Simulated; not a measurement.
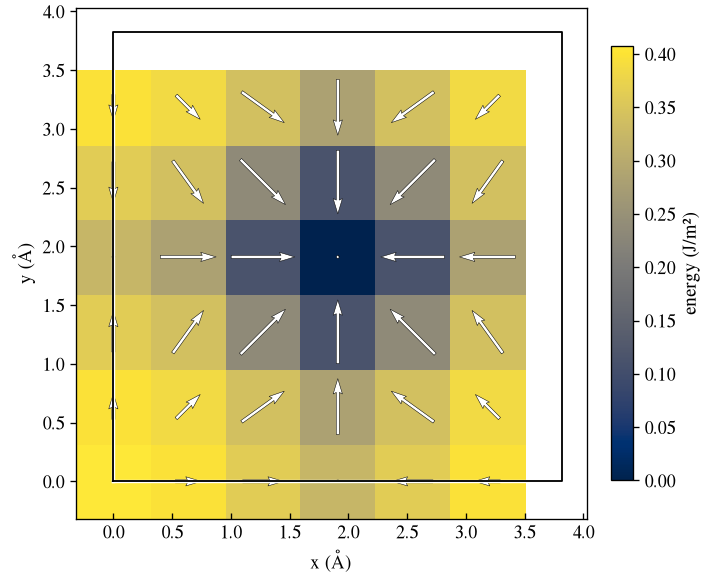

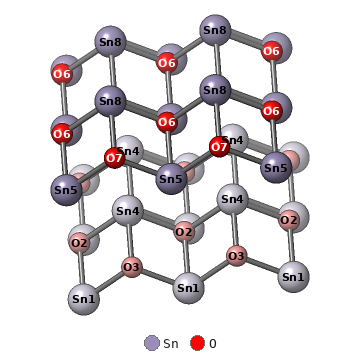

Energy landscape of a bilayer of two SnO sheets (8 atoms in the cell). The upper layer of a bilayer is slid over the lower one; relaxed at each slide: the heights of all atoms; the origin of the map has Sn5 above Sn4. Places are given modulo a cell vector. The map is drawn in real space over the plane of the slide. The scan uses a 6 × 6 grid; 10 points were computed and 26 follow by symmetry. Energies are in J/m², from the lowest grid point. The relaxed layer distance jumps between some neighbouring points. The calculation used an electronic-structure code, DFT PBE+D3(BJ), scalar-relativistic, plane waves, PAW. Settings: cutoff 420 eV, k-mesh 7×7×1, gaussian smearing 0.05 eV, no spin polarisation.

The picture shows one coloured cell a grid point, arrows along the force (downhill), their lengths compressed, the outline of one cell of the plane. The second picture is the structure at the lowest point; the lower layer is drawn fainter.

> Describe this landscape.

The lowest grid point is at (3/6, 3/6) of the cell vectors. The highest grid point, (0/6, 0/6) of the cell vectors, lies 0.407 J/m² above the lowest. Facing atoms of the upper layer at the lowest point: Sn above Sn of a deeper plane, the O behind them above O; at the highest: Sn above Sn, the O behind them above O. The relaxed distance between the facing planes is 2.48 Å at the lowest and 4.48 Å at the highest point.

Each point was launched as `dft run input.yaml --threads 1 --pin off --max-ram 3072MiB --backend cpu --events-out ev --progress --plain --runs-dir out`. Time for the 10 points that were run: 24 min on 1 thread of Intel(R) Xeon(R) Platinum 8175M CPU @ 2.50GHz (Skylake/Cascade Lake), on a shared host.
